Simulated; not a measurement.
**C12H10N2Ti (charge +1): geometry relaxation (part 1 of 2)**

The run: geometry relaxation of C12H10N2Ti (TiCp2(CN)2), charge +1, multiplicity 2. Method and program: UKS PBE-D4/def2-SVP.

The geometry: PBE-D4/def2-SVP start. Figures and captions count atoms from 1; the log counts them from 0 in places.

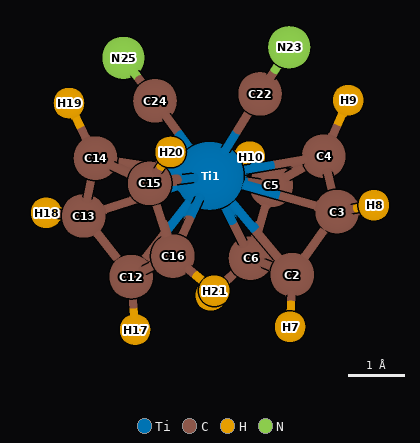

Fig. 1: The structure as given in the input (ball-and-stick view, seen at a tilt; atoms are numbered from 1 in the order of the input). Sticks mark near contacts.

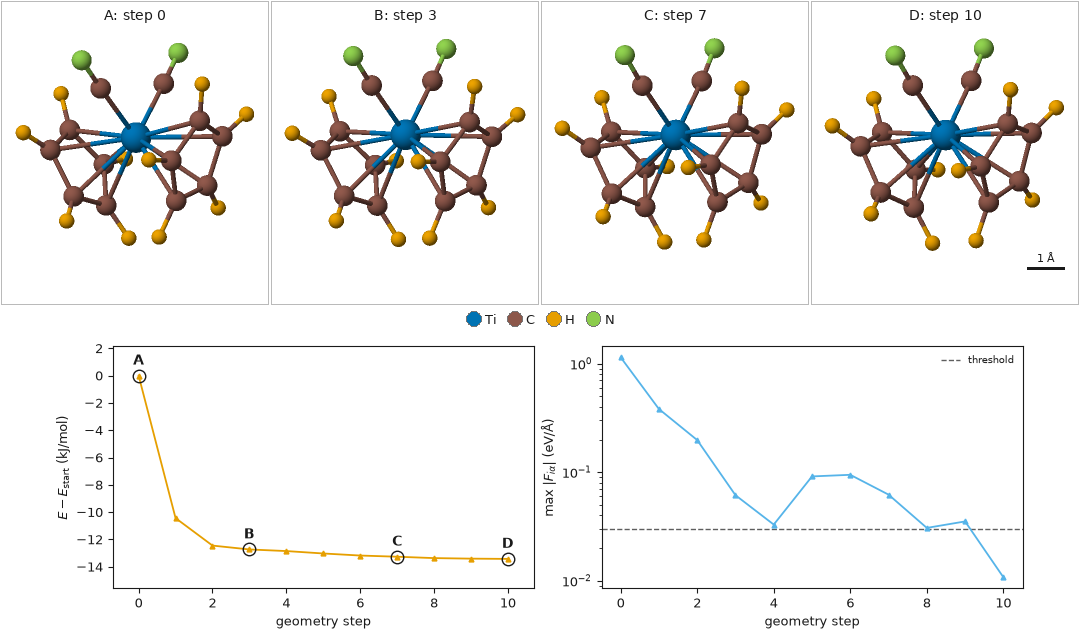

Fig. 2: Frames of the relaxation (ball-and-stick view, seen at a tilt) above the curves, on which the letters mark them (the first geometry is step 0 here and step 1 in the log).

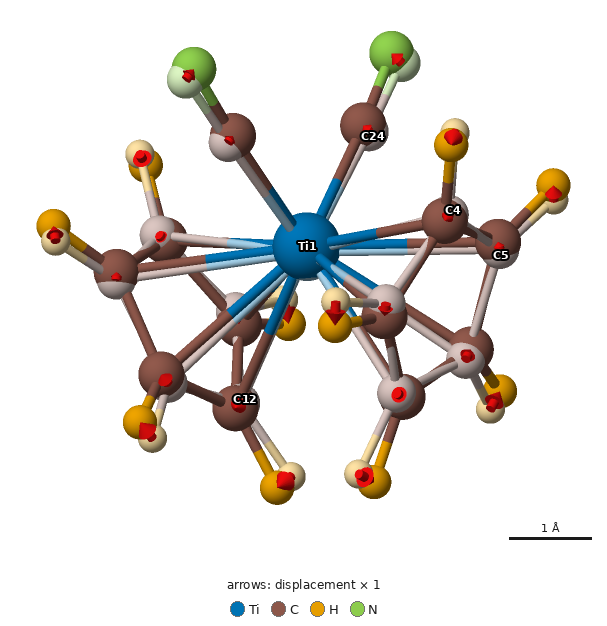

Fig. 3: Start (faint) and end (solid) with the displacements as red arrows, at true length (ball-and-stick view, seen at a tilt). The two geometries are laid on each other by the best rigid fit. The largest moves after the best rigid fit, 0.33 Å, are those of H7 and H17. Largest moves by element: H 0.33 Å, C 0.20 Å, N 0.18 Å, Ti 0.07 Å. Distances before and after: Ti1–C22 2.096 → 2.052 Å, Ti1–C12 2.356 → 2.396 Å, Ti1–C16 2.338 → 2.365 Å, C14–C15 1.422 → 1.449 Å. Among the angles that change: Ti1–C2–H7 120.9° → 126.0°, Ti1–C4–H9 119.3° → 122.1°, Ti1–C15–H20 121.0° → 123.2°. After 10 geometry steps the energy has fallen by 13.4 kJ/mol. The largest force component goes from 1.1 to 0.011 eV/Å. (Atoms are counted from 1 in the order of the input.)

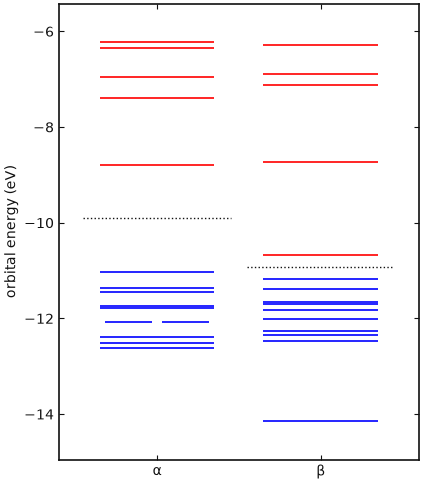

Fig. 4: Orbital energies near the frontier for α and β spins; the dotted line parts filled from empty levels, and levels within 0.02 eV of each other stand side by side. α: highest filled −11.03 eV, lowest empty −8.80 eV, 2.23 eV apart; β: highest filled −11.18 eV, lowest empty −10.67 eV, 0.51 eV apart.

The input that produced these results follows, with the program's output.

### Input file
```yaml
crystal:
  periodic: [false, false, false]
  atoms:
    - {symbol: Ti, position_ang: [0.305501, 0.034358, -0.000036]}
    - {symbol: C, position_ang: [-1.529523, 0.281117, 1.460977]}
    - {symbol: C, position_ang: [-0.523980, 1.174164, 1.917024]}
    - {symbol: C, position_ang: [0.599226, 0.397395, 2.337523]}
    - {symbol: C, position_ang: [0.281040, -0.976430, 2.152704]}
    - {symbol: C, position_ang: [-1.026066, -1.052772, 1.585848]}
    - {symbol: H, position_ang: [-2.517834, 0.564234, 1.080469]}
    - {symbol: H, position_ang: [-0.576719, 2.269426, 1.914370]}
    - {symbol: H, position_ang: [1.552796, 0.795832, 2.702681]}
    - {symbol: H, position_ang: [0.933032, -1.824624, 2.385513]}
    - {symbol: H, position_ang: [-1.557389, -1.975109, 1.321927]}
    - {symbol: C, position_ang: [-1.412809, -0.647868, -1.460668]}
    - {symbol: C, position_ang: [-0.218792, -1.256241, -1.930520]}
    - {symbol: C, position_ang: [0.672675, -0.219075, -2.342970]}
    - {symbol: C, position_ang: [0.021875, 1.029772, -2.142377]}
    - {symbol: C, position_ang: [-1.259739, 0.771221, -1.572810]}
    - {symbol: H, position_ang: [-2.297245, -1.173206, -1.081733]}
    - {symbol: H, position_ang: [0.003286, -2.329872, -1.941834]}
    - {symbol: H, position_ang: [1.694983, -0.361981, -2.711834]}
    - {symbol: H, position_ang: [0.441155, 2.016277, -2.365663]}
    - {symbol: H, position_ang: [-2.004348, 1.528509, -1.299732]}
    - {symbol: C, position_ang: [1.530393, 1.735193, -0.001538]}
    - {symbol: N, position_ang: [2.231574, 2.685335, 0.023004]}
    - {symbol: C, position_ang: [1.879403, -1.349532, -0.001016]}
    - {symbol: N, position_ang: [2.777486, -2.116111, -0.029290]}
basis:
  gaussian: {orbitals: def2-SVP}
total_charge: 1
magnetization: {spin_polarized: true, initial_magnetization: 1}
hamiltonian: {xc: pbe, dispersion: d4}
scf: {lower_state_search: "off"}
output: {orbitals: {seedname: orbitals}}
relax: {f_tol: 0.03, max_steps: 70}
```

Run as:
```bash
dft run in.yaml --threads 2 --pin off --events-out ev --progress --plain --max-ram 32768MiB --backend cuda --devices 0, --max-vram 18GiB
```

### Output
```
Functional definition: PBE
  name "PBE"
  cite "Perdew, Burke & Ernzerhof, Phys. Rev. Lett. 77, 3865 (1996) doi:10.1103/PhysRevLett.77.3865"
  parent pbe
  parameter kappa = 0.804
  parameter beta = 0.06672455060314922
  exchange = pbe_x(kappa = kappa, mu = beta*pi^2/3)
  correlation = pbe_c(beta = beta)
these checks for a lower state are left out or cut short: stability, starts, cluster_reference, orbital_swaps, neighbouring_geometries, increment
3200 factors; their error is unknown
mean field evaluation 1: about -38627.4724 eV, gradient 7.1e1 eV
mean field evaluation 2: about -38225.2681 eV, gradient 3.2e2 eV
mean field evaluation 4: about -38572.9931 eV, gradient 1.5e2 eV
mean field evaluation 8: about -38654.6072 eV, gradient 3.8e-1 eV
mean field -38654.60801455 eV, -1420.5306435003 hartree, gradient 2.2e-6 eV, S^2 0.753819; 0 other end points of the search recorded, 0 dependent functions left out
the calculation of the forces begins
reference -38654.60809913 eV, -1420.5306466085 hartree; 59, 58 occupied and 218, 219 virtual orbitals, 3200 factors
relax step   1: F+E_penalty+E_count = -38655.50849694 eV  Δ(F+E_penalty+E_count) = +0.000e0 eV  max|allowed force component| = 1.145e0 eV/Å  Δτ_max = 0.0000 Å  (49 SCF iters, accepted)
these checks for a lower state are left out or cut short: stability, starts, cluster_reference, orbital_swaps, neighbouring_geometries, increment
3200 factors; their error is unknown
mean field evaluation 16: about -38654.8949 eV, gradient 3.1e-1 eV
mean field -38654.71619023 eV, -1420.5346188833 hartree, gradient 1.6e-6 eV, S^2 0.754241; 0 other end points of the search recorded, 0 dependent functions left out
[... from here on the field's lines of each further geometry are left out, up to the last ...]
relax step   2: F+E_penalty+E_count = -38655.61662227 eV  Δ(F+E_penalty+E_count) = -1.081e-1 eV  max|allowed force component| = 3.820e-1 eV/Å  Δτ_max = 0.1498 Å  (32 SCF iters, accepted)
relax step   3: F+E_penalty+E_count = -38655.63748478 eV  Δ(F+E_penalty+E_count) = -2.086e-2 eV  max|allowed force component| = 1.976e-1 eV/Å  Δτ_max = 0.0434 Å  (28 SCF iters, accepted)
relax step   4: F+E_penalty+E_count = -38655.64042592 eV  Δ(F+E_penalty+E_count) = -2.941e-3 eV  max|allowed force component| = 6.133e-2 eV/Å  Δτ_max = 0.0152 Å  (30 SCF iters, accepted)
relax step   5: F+E_penalty+E_count = -38655.64164897 eV  Δ(F+E_penalty+E_count) = -1.223e-3 eV  max|allowed force component| = 3.288e-2 eV/Å  Δτ_max = 0.0213 Å  (29 SCF iters, accepted)
relax step   6: F+E_penalty+E_count = -38655.64348322 eV  Δ(F+E_penalty+E_count) = -1.834e-3 eV  max|allowed force component| = 9.137e-2 eV/Å  Δτ_max = 0.0543 Å  (31 SCF iters, accepted)
relax step   7: F+E_penalty+E_count = -38655.64504356 eV  Δ(F+E_penalty+E_count) = -1.560e-3 eV  max|allowed force component| = 9.455e-2 eV/Å  Δτ_max = 0.0843 Å  (32 SCF iters, accepted)
relax step   8: F+E_penalty+E_count = -38655.64594626 eV  Δ(F+E_penalty+E_count) = -9.027e-4 eV  max|allowed force component| = 6.206e-2 eV/Å  Δτ_max = 0.0345 Å  (33 SCF iters, accepted)
relax step   9: F+E_penalty+E_count = -38655.64699342 eV  Δ(F+E_penalty+E_count) = -1.047e-3 eV  max|allowed force component| = 3.063e-2 eV/Å  Δτ_max = 0.0553 Å  (31 SCF iters, accepted)
the calculation of the forces begins
reference -38654.74511090 eV, -1420.5356816983 hartree; 59, 58 occupied and 218, 219 virtual orbitals, 3200 factors
relax step  10: F+E_penalty+E_count = -38655.64740185 eV  Δ(F+E_penalty+E_count) = -4.084e-4 eV  max|allowed force component| = 3.515e-2 eV/Å  Δτ_max = 0.0298 Å  (32 SCF iters, accepted)
these checks for a lower state are left out or cut short: stability, starts, cluster_reference, orbital_swaps, neighbouring_geometries, increment
3200 factors; their error is unknown
mean field evaluation 96: about -38654.7453 eV, gradient 1.4e-5 eV
mean field -38654.74527727 eV, -1420.5356878123 hartree, gradient 9.0e-7 eV, S^2 0.754024; 0 other end points of the search recorded, 0 dependent functions left out
the calculation of the forces begins
reference -38654.74536370 eV, -1420.5356909886 hartree; 59, 58 occupied and 218, 219 virtual orbitals, 3200 factors
relax step  11: F+E_penalty+E_count = -38655.64760023 eV  Δ(F+E_penalty+E_count) = -1.984e-4 eV  max|allowed force component| = 1.075e-2 eV/Å  Δτ_max = 0.0232 Å  (33 SCF iters, accepted)
Total energy: -38655.64768666 eV, -1420.5688507457 hartree
Atom 0 at     0.373717     0.043000    -0.000418 Å, force     0.004113     0.000239    -0.000332 eV/Å
Atom 1 at    -1.557820     0.090054     1.418369 Å, force    -0.000136     0.010753     0.004295 eV/Å
Atom 2 at    -0.667351     1.112863     1.855127 Å, force    -0.003951    -0.010032    -0.002009 eV/Å
Atom 3 at     0.516955     0.482586     2.330318 Å, force    -0.001007     0.002913     0.003072 eV/Å
Atom 4 at     0.372158    -0.948408     2.148282 Å, force    -0.008398     0.001015    -0.000261 eV/Å
Atom 5 at    -0.898389    -1.183912     1.571712 Å, force     0.006871    -0.002948    -0.001538 eV/Å
Atom 6 at    -2.594269     0.243455     1.092073 Å, force    -0.000764    -0.004936    -0.001730 eV/Å
Atom 7 at    -0.863041     2.192797     1.852679 Å, force    -0.000763     0.001897    -0.002060 eV/Å
Atom 8 at     1.384085     0.986856     2.777178 Å, force     0.000974    -0.005028    -0.000848 eV/Å
Atom 9 at     1.098776    -1.708110     2.460207 Å, force     0.006865     0.001573     0.000441 eV/Å
Atom 10 at    -1.327351    -2.166124     1.334169 Å, force    -0.003874     0.003462    -0.002158 eV/Å
Atom 11 at    -1.488802    -0.468918    -1.418079 Å, force     0.002933    -0.009178    -0.004131 eV/Å
Atom 12 at    -0.374872    -1.234625    -1.865999 Å, force    -0.006374     0.007919     0.001893 eV/Å
Atom 13 at     0.614926    -0.325594    -2.336331 Å, force    -0.000099    -0.003095    -0.003419 eV/Å
Atom 14 at     0.121174     1.022799    -2.140267 Å, force    -0.006195    -0.002989     0.000622 eV/Å
Atom 15 at    -1.166038     0.930954    -1.560669 Å, force     0.004137     0.003837     0.001463 eV/Å
Atom 16 at    -2.453722    -0.877249    -1.091844 Å, force    -0.001820     0.004843     0.001826 eV/Å
Atom 17 at    -0.296485    -2.329311    -1.873916 Å, force    -0.000138    -0.001167     0.002087 eV/Å
Atom 18 at     1.579630    -0.595361    -2.786543 Å, force    -0.001122     0.004767     0.001074 eV/Å
Atom 19 at     0.636689     1.941596    -2.444356 Å, force     0.006347    -0.000262    -0.000444 eV/Å
Atom 20 at    -1.825348     1.773745    -1.315275 Å, force    -0.002174    -0.004715     0.001765 eV/Å
Atom 21 at     1.610733     1.680224     0.032748 Å, force     0.002939    -0.007890    -0.000124 eV/Å
Atom 22 at     2.361869     2.598304     0.086421 Å, force    -0.000427     0.005841    -0.001346 eV/Å
Atom 23 at     1.951348    -1.269238    -0.034108 Å, force     0.000580     0.009012     0.000193 eV/Å
Atom 24 at     2.891408    -1.992371    -0.091460 Å, force     0.001483    -0.005830     0.001668 eV/Å
Dipole moment:    -1.484138    -0.171414     0.002827 e Å
Checks for a lower state left out: stability, starts, cluster_reference, orbital_swaps, neighbouring_geometries, increment
```

### Trajectory as extended XYZ (Å, eV, eV/Å), 11 frames, from step=1 to step=11
```
25
Properties=species:S:1:pos:R:3:forces:R:3 step=1 energy=-38655.50850
Ti    0.3055    0.0344    0.0000    1.1446   0.1310  -0.0041
C    -1.5295    0.2811    1.4610   -0.1330   0.4551  -0.0630
C    -0.5240    1.1742    1.9170   -0.0376   0.2280  -0.2007
C     0.5992    0.3974    2.3375   -0.0260   0.6822   0.0874
C     0.2810   -0.9764    2.1527   -0.4377  -0.8275  -0.4782
C    -1.0261   -1.0528    1.5858    0.4569  -0.5522   0.0642
H    -2.5178    0.5642    1.0805   -0.0927   0.0040   0.1325
H    -0.5767    2.2694    1.9144   -0.0244   0.0322   0.0523
H     1.5528    0.7958    2.7027    0.0307   0.0235   0.1458
H     0.9330   -1.8246    2.3855   -0.0038  -0.0512   0.1249
H    -1.5574   -1.9751    1.3219   -0.0432  -0.0351   0.0845
C    -1.4128   -0.6479   -1.4607   -0.0053  -0.5056   0.0516
C    -0.2188   -1.2562   -1.9305   -0.0255  -0.2481   0.2244
C     0.6727   -0.2191   -2.3430    0.1475  -0.6016  -0.1099
C     0.0219    1.0298   -2.1424   -0.5964   0.6710   0.4793
C    -1.2597    0.7712   -1.5728    0.3004   0.6584  -0.0629
H    -2.2972   -1.1732   -1.0817   -0.0871  -0.0255  -0.1295
H     0.0033   -2.3299   -1.9418   -0.0167  -0.0385  -0.0530
H     1.6950   -0.3620   -2.7118    0.0354  -0.0149  -0.1450
H     0.4412    2.0163   -2.3657   -0.0167   0.0489  -0.1199
H    -2.0043    1.5285   -1.2997   -0.0535   0.0243  -0.0866
C     1.5304    1.7352   -0.0015   -0.6743  -0.9912  -0.0426
N     2.2316    2.6853    0.0230    0.4591   0.5788   0.0234
C     1.8794   -1.3495   -0.0010   -0.8799   0.8163   0.0509
N     2.7775   -2.1161   -0.0293    0.5791  -0.4626  -0.0258
25
Properties=species:S:1:pos:R:3:forces:R:3 step=2 energy=-38655.61662
Ti    0.3780    0.0428   -0.0007    0.3020   0.0348  -0.0016
C    -1.5277    0.2750    1.4197   -0.1526   0.2005  -0.0322
C    -0.5314    1.1790    1.8748    0.0110   0.0048   0.1855
C     0.5703    0.4015    2.3542    0.1122   0.3820   0.0254
C     0.2771   -0.9866    2.1254   -0.1987  -0.3758   0.0457
C    -1.0141   -1.0663    1.5381    0.1767  -0.2277   0.2062
H    -2.5491    0.5475    1.1150    0.0981  -0.0299  -0.0519
H    -0.6108    2.2737    1.9223    0.0169  -0.0469  -0.0549
H     1.4822    0.8013    2.8321   -0.1357  -0.0796  -0.1322
H     0.8987   -1.8358    2.4461   -0.0218   0.1017  -0.1089
H    -1.5638   -1.9939    1.3270    0.0316   0.0487  -0.0571
C    -1.4132   -0.6420   -1.4200   -0.0884  -0.2400   0.0214
C    -0.2259   -1.2630   -1.8892   -0.0077  -0.0076  -0.1766
C     0.6443   -0.2292   -2.3618    0.2073  -0.3087  -0.0231
C     0.0159    1.0389   -2.1147   -0.2713   0.2919  -0.0517
C    -1.2519    0.7870   -1.5263    0.1059   0.2699  -0.1956
H    -2.3318   -1.1644   -1.1146    0.0836   0.0518   0.0524
H    -0.0302   -2.3423   -1.9509    0.0062   0.0489   0.0557
H     1.6264   -0.3830   -2.8433   -0.1522   0.0396   0.1301
H     0.4061    2.0199   -2.4233    0.0055  -0.0989   0.1046
H    -2.0161    1.5451   -1.3065    0.0425  -0.0400   0.0570
C     1.6114    1.6956   -0.0093   -0.0401  -0.0074  -0.0019
N     2.3372    2.6360    0.0151   -0.0362  -0.0851   0.0043
C     1.9495   -1.2925    0.0087   -0.0405  -0.0001   0.0040
N     2.8690   -2.0445   -0.0180   -0.0544   0.0731  -0.0046
```

Time and hardware: the PBE-D4/def2-SVP relaxation behind this (25 atoms in its input) took 54 s of wall time on one NVIDIA H100 GPU, with 2 threads of AMD EPYC 7R13. The host and GPU were shared with other jobs. The program was a development build.
